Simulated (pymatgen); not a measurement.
# Cs₂WS₄ with part of its Cs replaced by Rb

Cs₂WS₄ in the orthorhombic space group Pnma; a = 10.058 Å, b = 7.236 Å and c = 12.774 Å. Kinematic patterns for neutrons of 1.909 Å, with 50 % of the Cs atoms replaced at random by Rb. Each pattern is scaled to its strongest line.

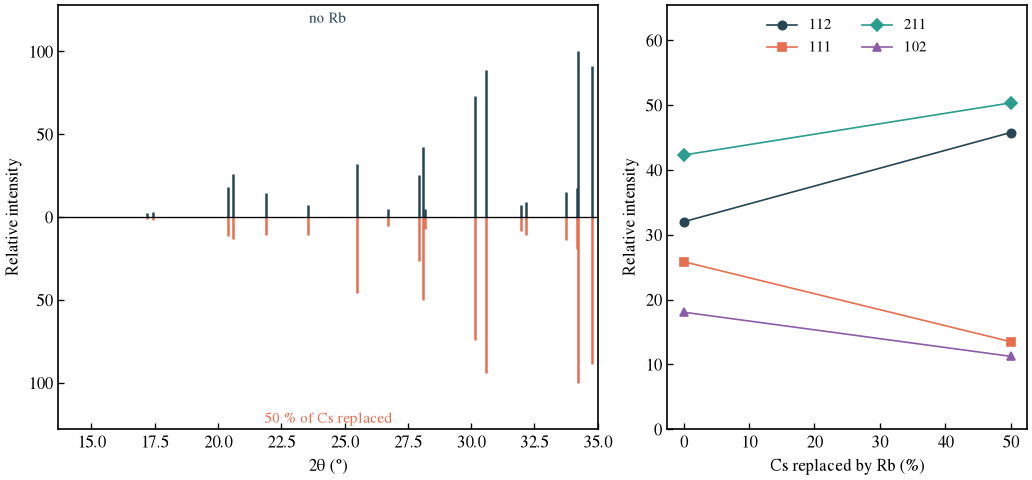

(112) at 25.51° changes most, from 32 % of the strongest line to 46 %. For neutrons Cs has a scattering length of 5.4 fm and Rb one of 7.1 fm, so the site's average goes to 6.3 fm. The cell was kept fixed, so the lines stay where they are; in a real solid solution the lattice constants would change too and shift them.

Values given without a source come from calculations.

Wall times of the underlying runs (pymatgen, neutron powder pattern, Cs2WS4): 2 runs, 2.5 s each, on 1 thread of Arm Neoverse N1, shared host.
